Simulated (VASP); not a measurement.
# The crystal structure of SrCo₂P₂

SrCo₂P₂ (space group Fmmm, No. 69); a = 5.262 Å, b = 5.407 Å and c = 11.044 Å. This is the relaxed structure, by PBEsol+U in VASP.

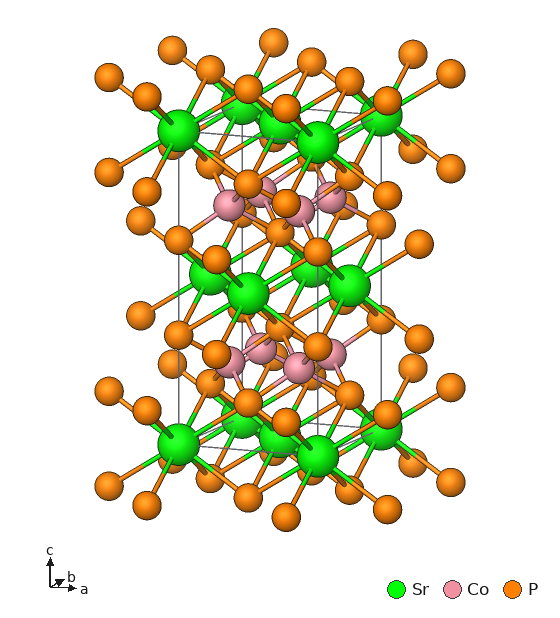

Thin lines mark the conventional cell. Atoms beyond the cell are drawn where they complete the neighbours of those inside.

Around each Sr lie eight P, at the corners of a cube, 3.12–3.18 Å away. Around each Co lie four P, at the corners of a distorted tetrahedron, 2.18 Å away. The SrP₈ cubes share faces and edges with one another. The CoP₄ tetrahedra share edges and corners with one another. Each P is bound to four Co and four Sr. The bonds link all atoms into one three-dimensional net.

With 4 formula units in a cell of 314.3 Å³ the density is 5.65 g/cm³. The relaxed cell's volume is 6.0 % smaller than the measured one.

Measured cost: 7.1 min on 8 MPI ranks of Intel Xeon 6975P-C (Granite Rapids), shared host (VASP, cell relaxation, PBEsol+U, spin-polarised, SrCo2P2, 10 atoms, k-mesh 6×6×6, cutoff 400 eV).
